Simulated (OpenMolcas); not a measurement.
**Run report: Ni³⁺, multiconfigurational calculation**

Ni³⁺, among 4 point charges of −2 e at 1.7 Å, tetrahedron (Td), whose field is part of the energies. Computed at this level: state-averaged CASSCF, active space 7 electrons in the shell 3d, basis ANO-RCC-VDZP, DKH2 scalar Hamiltonian, spin-orbit coupling by RASSI with atomic mean-field integrals (OpenMolcas).

**The input**
```
&GATEWAY
Coord
1

Ni 0.0 0.0 0.0
Basis=ANO-RCC-VDZP
Group=NoSym
NoMove
AngMom=0.0 0.0 0.0
AMFI
XField
4 Angstrom 0
0.981495 0.981495 0.981495 -2.000000
0.981495 -0.981495 -0.981495 -2.000000
-0.981495 0.981495 -0.981495 -2.000000
-0.981495 -0.981495 0.981495 -2.000000
&SEWARD
&RASSCF
FileOrb=start.orb
Symmetry=1
Spin=4
nActEl=7 0 0
Inactive=9
Ras2=5
CIRoot=10 10 1
SDav=10
CIMx=300
Iter=120 100
PrWF=0.3
OrbListing=Nothing
MaxOrb=0
>>> COPY $Project.JobIph JOB001
&RASSCF
FileOrb=start.orb
Symmetry=1
Spin=2
nActEl=7 0 0
Inactive=9
Ras2=5
CIRoot=40 40 1
SDav=40
CIMx=300
Iter=120 100
PrWF=0.3
OrbListing=Nothing
MaxOrb=0
>>> COPY $Project.JobIph JOB002
&RASSI
NrOfJobIphs=2 10 40
1 2 3 4 5 6 7 8 9 10
1 2 3 4 5 6 7 8 9 10 11 12 13 14 15 16 17 18 19 20 21 22 23 24 25 26 27
28 29 30 31 32 33 34 35 36 37 38 39 40
IphNames
JOB001
JOB002
EJob
SpinOrbit
DIPRint=1.0
SOCoupling=1000.0
Subsets=2
Property=9
'ANGMOM' 1 'ANGMOM' 2 'ANGMOM' 3 'MLTPL  1' 1 'MLTPL  1' 2 'MLTPL  1' 3
'AMFI' 1 'AMFI' 2 'AMFI' 3
SOProperty=3
'ANGMOM' 1 'ANGMOM' 2 'ANGMOM' 3
```

The file start.orb holds starting orbitals from an earlier step. A driver script formed the levels outside the program, from RASSI's spin-orbit matrix and the active-space energies, averaged over the components of each term or state.

Hardware: 1 thread of Arm Neoverse V1, 24 GiB of memory available, shared host.

Launched with:
```bash
OMP_NUM_THREADS=1 MOLCAS_MEM=1689 MOLCAS_PROJECT=a pymolcas a.inp > a.log  # once for each step of the input, in one work folder
```

**The program's output (extracts)**
```
--- SEWARD ---
Basis set label: NI.ANO-RCC...5S4P2D1F.

      Electronic valence basis set:
      ------------------
      Associated Effective Charge  28.000000 au
      Associated Actual Charge     28.000000 au
      Nuclear Model: Point charge

      Shell  nPrim  nBasis  Cartesian Spherical Contaminant
         s      21       5        X
         p      15       4        X
         d      10       2                 X
         f       6       1                 X
                  Relativistic Douglas-Kroll-Hess integrals:
                    - DKH order of Hamiltonian: 2
                    - DKH order of Properties : 0
                  Atomic mean-field integrals
--- RASSCF ---
Wave function specifications:
      -----------------------------

      Number of closed shell electrons          18
      Number of electrons in active shells       7
      Max number of holes in RAS1 space          0
      Max nr of electrons in RAS3 space          0
      Number of inactive orbitals                9
      Number of active orbitals                  5
      Number of secondary orbitals              20
      Spin quantum number                      1.5
      State symmetry                             1
Orbital specifications:
      -----------------------

      Symmetry species                           1
                                                 a
      Frozen orbitals                            0
      Inactive orbitals                          9
      Active orbitals                            5
      RAS1 orbitals                              0
      RAS2 orbitals                              5
      RAS3 orbitals                              0
      Secondary orbitals                        20
      Deleted orbitals                           0
      Number of basis functions                 34
      Number of CSFs                            10
      Number of root(s) required                10
      Iter CI   SX   CI       RASSCF       Energy    max ROT     max BLB   max BLB  Level Ln srch  Step   QN
          iter iter root      energy       change     param      element    value   shift minimum  type update
 Nr of preliminary CI iterations:   1
      Total energies have been shifted. Add                -1000.00 au
        1   1    7    0  -524.01769261    0.00E+00  -1.60E-01*  11  24 1  6.29E-01*  0.00   0.00    SX    NO
        2   1    7    0  -524.32220852   -3.05E-01* -7.34E-02    9  22 1  4.26E-01*  0.28   0.00    SX    NO
        3   1    7    0  -524.38109304   -5.89E-02*  5.24E-02    9  22 1 -1.97E-01*  0.00   0.00    SX    NO
        4   1    7    0  -524.39346125   -1.24E-02*  3.85E-02    8  21 1  1.54E-01*  0.17   0.00    SX    NO
        5   1    7    0  -524.40225025   -8.79E-03* -1.47E-02    9  22 1 -1.11E-01*  0.02   0.59    LS   YES
        6   1    6    0  -524.41088960   -8.64E-03*  1.04E-03    9  22 1 -8.69E-03*  0.08   1.07    QN   YES
        7   1    5    0  -524.41093778   -4.82E-05* -1.76E-04   11  20 1 -4.43E-04*  0.08   1.05    QN   YES
        8   1    5    0  -524.41093816   -3.87E-07* -4.55E-05   10  22 1 -9.31E-05   0.08   1.21    QN   YES
        9   1    4    0  -524.41093818   -1.77E-08* -1.48E-06    7  20 1  8.71E-06   0.08   1.03    QN   YES
       10   1    2    0  -524.41093818   -5.12E-11   2.20E-07    7  20 1  6.99E-07   0.08   1.11    QN   YES
      Convergence after 10 iterations
       11   1    2    0  -524.41093818   -2.96E-12   2.20E-07   14  27 1  1.61E-07   0.08   1.11    QN   YES
      Natural orbitals and occupation numbers for root  1
      sym 1:   1.000000   1.000000   2.000000   1.000000   2.000000
      Natural orbitals and occupation numbers for root  2
      sym 1:   1.000000   1.869609   1.130391   1.130391   1.869609
      Natural orbitals and occupation numbers for root  3
      sym 1:   1.000000   1.164298   1.164298   1.835702   1.835702
::    RASSCF root number  1 Total energy:  -1524.45266638
::    RASSCF root number  2 Total energy:  -1524.44180702
::    RASSCF root number  3 Total energy:  -1524.44180702
::    RASSCF root number  4 Total energy:  -1524.44180702
::    RASSCF root number  5 Total energy:  -1524.43331762
::    RASSCF root number  6 Total energy:  -1524.43331762
::    RASSCF root number  7 Total energy:  -1524.43331762
::    RASSCF root number  8 Total energy:  -1524.34378049
::    RASSCF root number  9 Total energy:  -1524.34378049
::    RASSCF root number 10 Total energy:  -1524.34378049
--- RASSCF ---
Wave function specifications:
      -----------------------------

      Number of closed shell electrons          18
      Number of electrons in active shells       7
      Max number of holes in RAS1 space          0
      Max nr of electrons in RAS3 space          0
      Number of inactive orbitals                9
      Number of active orbitals                  5
      Number of secondary orbitals              20
      Spin quantum number                      0.5
      State symmetry                             1
Orbital specifications:
      -----------------------

      Symmetry species                           1
                                                 a
      Frozen orbitals                            0
      Inactive orbitals                          9
      Active orbitals                            5
      RAS1 orbitals                              0
      RAS2 orbitals                              5
      RAS3 orbitals                              0
      Secondary orbitals                        20
      Deleted orbitals                           0
      Number of basis functions                 34
      Number of CSFs                            40
      Number of root(s) required                40
      Iter CI   SX   CI       RASSCF       Energy    max ROT     max BLB   max BLB  Level Ln srch  Step   QN
          iter iter root      energy       change     param      element    value   shift minimum  type update
 Nr of preliminary CI iterations:   1
      Total energies have been shifted. Add                -1000.00 au
        1   1    6    0  -524.27229011    0.00E+00   5.97E-03   13  26 1 -1.77E-02*  0.08   0.00    SX    NO
        2   1    6    0  -524.27254647   -2.56E-04*  3.43E-03    8  22 1 -1.69E-02*  0.06   0.00    SX    NO
        3   1    6    0  -524.27260648   -6.00E-05*  2.88E-03    8  22 1  1.06E-02*  0.08   0.00    SX    NO
        4   1    6    0  -524.27264219   -3.57E-05*  2.23E-03    8  22 1 -8.71E-03*  0.06   0.00    SX    NO
        5   1    6    0  -524.27266336   -2.12E-05*  9.78E-04    8  22 1  6.77E-03*  0.07   0.56    LS   YES
        6   1    4    0  -524.27269787   -3.45E-05*  9.32E-06   13  26 1 -3.73E-05   0.07   1.00    QN   YES
        7   1    4    0  -524.27269788   -2.50E-09   1.97E-06    8  22 1 -8.30E-06   0.07   1.14    QN   YES
      Convergence after  7 iterations
        8   1    4    0  -524.27269788   -6.46E-11   1.97E-06   14  27 1  4.68E-07   0.07   1.14    QN   YES
      Natural orbitals and occupation numbers for root  1
      sym 1:   1.092479   1.165719   1.777615   1.221929   1.742258
      Natural orbitals and occupation numbers for root  2
      sym 1:   1.227605   1.154366   1.777615   1.098156   1.742258
      Natural orbitals and occupation numbers for root  3
      sym 1:   1.205059   1.224483   1.718793   1.252114   1.599551
::    RASSCF root number  1 Total energy:  -1524.34727095
::    RASSCF root number  2 Total energy:  -1524.34727095
::    RASSCF root number  3 Total energy:  -1524.34623584
::    RASSCF root number  4 Total energy:  -1524.34623584
::    RASSCF root number  5 Total energy:  -1524.34623584
::    RASSCF root number  6 Total energy:  -1524.34508017
::    RASSCF root number  7 Total energy:  -1524.34212133
::    RASSCF root number  8 Total energy:  -1524.34212133
::    RASSCF root number  9 Total energy:  -1524.34212133
::    RASSCF root number 10 Total energy:  -1524.31702878
::    RASSCF root number 11 Total energy:  -1524.31702878
::    RASSCF root number 12 Total energy:  -1524.31702878
::    RASSCF root number 13 Total energy:  -1524.31459372
::    RASSCF root number 14 Total energy:  -1524.31459372
::    RASSCF root number 15 Total energy:  -1524.31459372
::    RASSCF root number 16 Total energy:  -1524.30943485
::    RASSCF root number 17 Total energy:  -1524.30943485
::    RASSCF root number 18 Total energy:  -1524.30843877
::    RASSCF root number 19 Total energy:  -1524.30843877
::    RASSCF root number 20 Total energy:  -1524.30843877
::    RASSCF root number 21 Total energy:  -1524.30701785
::    RASSCF root number 22 Total energy:  -1524.30701785
::    RASSCF root number 23 Total energy:  -1524.30701785
::    RASSCF root number 24 Total energy:  -1524.29896273
::    RASSCF root number 25 Total energy:  -1524.29896273
::    RASSCF root number 26 Total energy:  -1524.29896273
::    RASSCF root number 27 Total energy:  -1524.29486754
::    RASSCF root number 28 Total energy:  -1524.29486754
::    RASSCF root number 29 Total energy:  -1524.21844192
::    RASSCF root number 30 Total energy:  -1524.21674343
--- RASSI ---
SPIN-FREE ENERGIES:
  (Shifted by EMIN (a.u.) =      -1524.4526663829)

 SF State       Relative EMIN(au)   Rel lowest level(eV)    D:o, cm**(-1)      L_eff

     1             0.0000000000        0.0000000000              0.0000         3.0
     2             0.0108593590        0.2954982116           2383.3538         3.0
     3             0.0108593590        0.2954982116           2383.3538         3.0
     4             0.0108593590        0.2954982116           2383.3538         3.0
     5             0.0193487579        0.5265065241           4246.5615         3.0
     6             0.0193487579        0.5265065241           4246.5615         3.0
     7             0.0193487579        0.5265065241           4246.5615         3.0
    11             0.1053954304        2.8679557654          23131.6232         4.0
    12             0.1053954304        2.8679557654          23131.6232         4.0
    13             0.1064305447        2.8961226596          23358.8046         4.0
    14             0.1064305447        2.8961226596          23358.8046         4.0
    15             0.1064305447        2.8961226596          23358.8046         4.0
    16             0.1075862160        2.9275700782          23612.4451         4.0
     8             0.1088858920        2.9629360643          23897.6910         1.0
     9             0.1088858920        2.9629360643          23897.6910         1.0
    10             0.1088858920        2.9629360643          23897.6910         1.0
    17             0.1105450555        3.0080842029          24261.8353         4.0
    18             0.1105450555        3.0080842029          24261.8353         4.0
    19             0.1105450555        3.0080842029          24261.8353         4.0
    20             0.1356375999        3.6908871214          29769.0122         4.0
    21             0.1356375999        3.6908871214          29769.0122         4.0
    22             0.1356375999        3.6908871214          29769.0122         4.0
    23             0.1380726600        3.7571484817          30303.4462         4.7
    24             0.1380726600        3.7571484817          30303.4462         4.7
    25             0.1380726600        3.7571484817          30303.4462         4.7
    26             0.1432315313        3.8975285218          31435.6875         4.6
    27             0.1432315313        3.8975285218          31435.6875         4.6
    28             0.1442276135        3.9246332974          31654.3023         3.6
    29             0.1442276135        3.9246332974          31654.3023         3.6
    30             0.1442276135        3.9246332974          31654.3023         3.6
    31             0.1456485361        3.9632985726          31966.1588         4.5
    32             0.1456485361        3.9632985726          31966.1588         4.5
    33             0.1456485361        3.9632985726          31966.1588         4.5
    34             0.1537036574        4.1824895899          33734.0536         2.5
    35             0.1537036574        4.1824895899          33734.0536         2.5
    36             0.1537036574        4.1824895899          33734.0536         2.5
    37             0.1577988386        4.2939251470          34632.8419         2.8
    38             0.1577988386        4.2939251470          34632.8419         2.8
    39             0.2342244657        6.3735724047          51406.3283         3.0
    40             0.2359229480        6.4197904630          51779.1020         3.0
Eigenvalues of complex Hamiltonian:
   -----------------------------------
  (Shifted by EMIN (a.u.) =      -1524.4526663829)

 SO State       Relative EMIN(au)   Rel lowest level(eV)    D:o, cm**(-1)     J-value

     1            -0.0018900342        0.0000000000              0.0000         3.1
     2            -0.0018900342        0.0000000000              0.0000         3.1
     3            -0.0018900342        0.0000000000              0.0000         3.4
     4            -0.0018900342        0.0000000000              0.0000         3.4
     5             0.0077168296        0.2614160806           2108.4629         3.9
     6             0.0077168296        0.2614160806           2108.4629         3.8
     7             0.0077168296        0.2614160806           2108.4629         2.9
     8             0.0077168296        0.2614160806           2108.4629         2.9
     9             0.0090848157        0.2986408776           2408.7011         3.2
    10             0.0090848157        0.2986408776           2408.7011         3.2
    11             0.0115634867        0.3660889536           2952.7065         2.5
    12             0.0115634867        0.3660889536           2952.7065         2.5
    13             0.0115634867        0.3660889536           2952.7065         2.7
    14             0.0115634867        0.3660889536           2952.7065         2.7
    15             0.0118378765        0.3735554785           3012.9281         2.6
    16             0.0118378765        0.3735554785           3012.9281         2.6
    17             0.0154104656        0.4707705825           3797.0208         3.2
    18             0.0154104656        0.4707705825           3797.0208         3.2
    19             0.0188486746        0.5643290138           4551.6205         2.6
    20             0.0188486746        0.5643290138           4551.6205         2.5
    21             0.0188486746        0.5643290138           4551.6205         2.6
    22             0.0188486746        0.5643290138           4551.6205         2.7
    23             0.0221677136        0.6546446667           5280.0653         2.1
    24             0.0221677136        0.6546446667           5280.0653         2.1
    25             0.0234528384        0.6896146943           5562.1176         1.4
    26             0.0234528384        0.6896146943           5562.1176         1.5
    27             0.0234528384        0.6896146943           5562.1176         1.8
    28             0.0234528384        0.6896146943           5562.1176         1.7
    29             0.1030860515        2.8565448143          23039.5877         3.7
    30             0.1030860515        2.8565448143          23039.5877         3.7
    31             0.1030860515        2.8565448143          23039.5877         3.5
    32             0.1030860515        2.8565448143          23039.5877         3.5
    33             0.1032071542        2.8598401858          23066.1667         3.6
    34             0.1032071542        2.8598401858          23066.1667         3.6
    35             0.1068250300        2.9582876023          23860.1986         1.7
    36             0.1068250300        2.9582876023          23860.1986         1.7
    37             0.1068250300        2.9582876023          23860.1986         2.5
    38             0.1068250300        2.9582876023          23860.1986         2.5
    39             0.1068973608        2.9602558244          23876.0734         2.0
    40             0.1068973608        2.9602558244          23876.0734         2.0
    41             0.1075962796        2.9792743721          24029.4683         3.0
Weights of the five most important spin-orbit-free states for each spin-orbit state.

 SO State  Total energy (au)           Spin-free states, spin, and weights
 -------------------------------------------------------------------------------------------------------
    1        -0.001890       1 1.5  0.8775    4 1.5  0.0492    2 1.5  0.0462    3 1.5  0.0216    7 1.5  0.0012
    2        -0.001890       1 1.5  0.8775    4 1.5  0.0528    2 1.5  0.0358    3 1.5  0.0284    7 1.5  0.0012
    3        -0.001890       1 1.5  0.8775    3 1.5  0.0559    4 1.5  0.0315    2 1.5  0.0296    5 1.5  0.0012
    4        -0.001890       1 1.5  0.8775    3 1.5  0.0501    2 1.5  0.0445    4 1.5  0.0225    6 1.5  0.0012
    5         0.007717       4 1.5  0.4877    3 1.5  0.1828    2 1.5  0.1768    6 1.5  0.0597    7 1.5  0.0571
    6         0.007717       4 1.5  0.4875    3 1.5  0.1814    2 1.5  0.1782    6 1.5  0.0597    7 1.5  0.0529
    7         0.007717       2 1.5  0.3870    3 1.5  0.3835    4 1.5  0.0767    5 1.5  0.0634    7 1.5  0.0464
    8         0.007717       2 1.5  0.3876    3 1.5  0.3819    4 1.5  0.0777    5 1.5  0.0668    7 1.5  0.0419
    9         0.009085       3 1.5  0.2930    4 1.5  0.2930    2 1.5  0.2930    6 1.5  0.0397    5 1.5  0.0397
   10         0.009085       3 1.5  0.2930    2 1.5  0.2930    4 1.5  0.2930    6 1.5  0.0397    5 1.5  0.0397
   11         0.011563       4 1.5  0.4388    3 1.5  0.2153    1 1.5  0.1146    2 1.5  0.1023    6 1.5  0.0584
   12         0.011563       4 1.5  0.4462    2 1.5  0.1573    3 1.5  0.1528    1 1.5  0.1146    6 1.5  0.0541
```

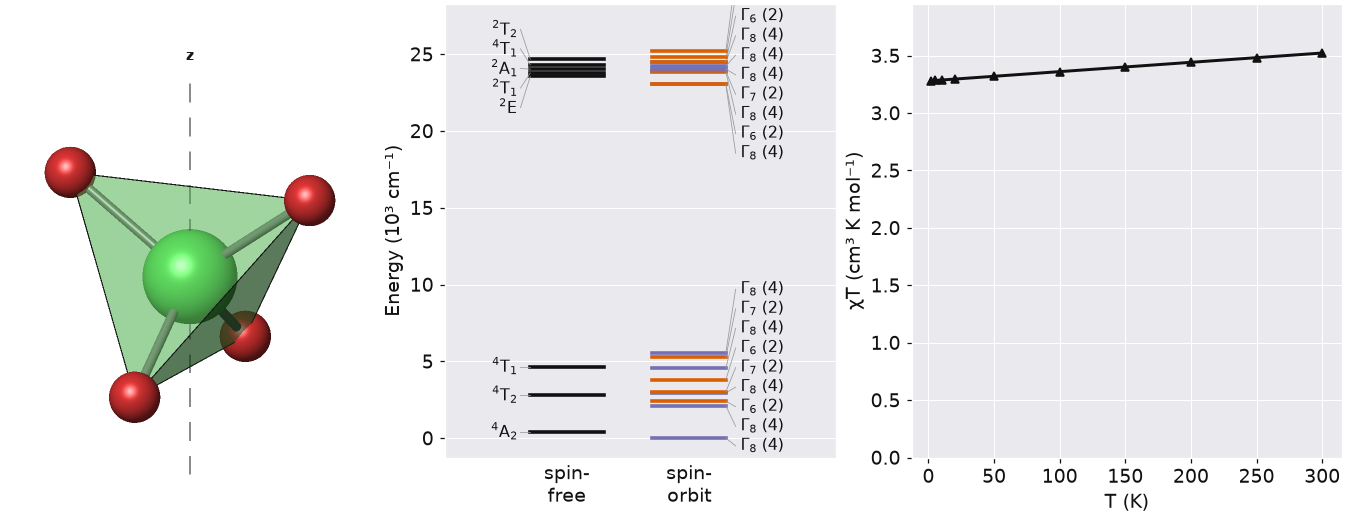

*Ni³⁺ (3d⁷) among 4 point charges of −2 e at 1.7 Å, arranged as: tetrahedron (Td), with its levels and susceptibility. Labels give the representation in O, Td, D4 or D3 as the site allows (double group for half-integer spin) where it could be assigned and, in brackets, the degeneracy; spin-free states, where drawn, share the zero of the spin-orbit levels. Powder susceptibility by Van Vleck's formula.*

The ground level is Γ₈, 4-fold degenerate, 100 % from states of spin multiplicity 4. The next level lies at 2,110 cm⁻¹ (Γ₈). The lowest spin-free state is ⁴A₂, from the free-ion F term; of the same spin there follow at 2,380 cm⁻¹ (⁴T₂), 4,250 cm⁻¹ (⁴T₁) and 23,900 cm⁻¹ (⁴T₁) above it. A ligand-field fit to the spin-free states gives |10Dq| = 2,240 cm⁻¹, B = 1,400 and C = 5,180 cm⁻¹ (rms misfit 50 cm⁻¹). χT is 3.28 cm³ K mol⁻¹ at 2 K and 3.52 at 300 K, an effective moment of 5.31 μB.

**Key numbers**

| quantity | value |
| --- | --- |
| outcome | converged |
| energy of the lowest spin-free term | −1524.45267 hartree |
| energy of the lowest spin-orbit level | −1524.45456 hartree |
| largest spread among components of a term | 0.0 cm⁻¹ |
| wall time | 11 s |

**Remarks**

Without dynamic correlation the splittings between terms come out too large, often by 20 to 50 %. Limits: point charges lack covalency, field too small at true ligand charges.
